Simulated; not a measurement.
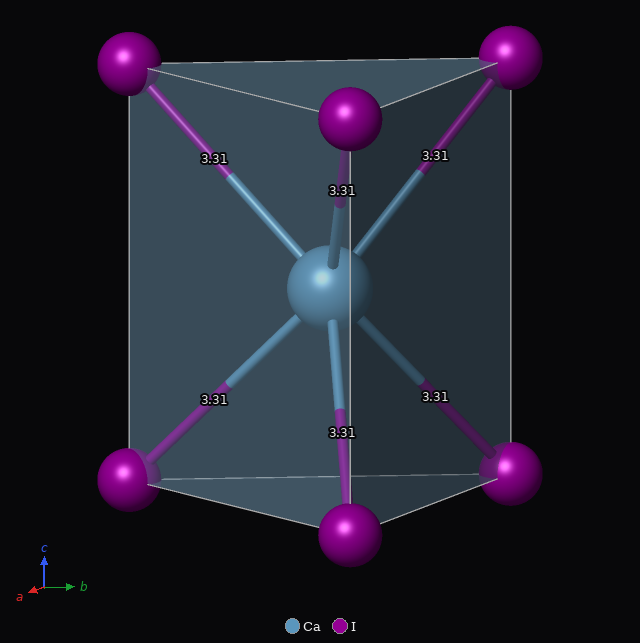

Coordination of Ca in CaI (P-6m2); bond lengths in Å. The shape measure S (0 to 100) is the computed least-squares distance from an ideal polyhedron; S = 0 means ideal. Geometry: the structure of a calculation's input, shown in its standard cell.

Q: What geometry does the central atom have?

A: CaI6: a slightly distorted trigonal prism (coordination number 6, S = 0.24; next best octahedron, S = 17.2).

Q: Does the central atom sit at the centroid of its ligands?

A: Yes, to within 0.01 Å; the site symmetry is -6m2.

Cost: the r2SCAN single point behind this (2 atoms in its input) was stopped at its time limit after 84 s of wall time on one thread (processor not recorded). The program was a development build.
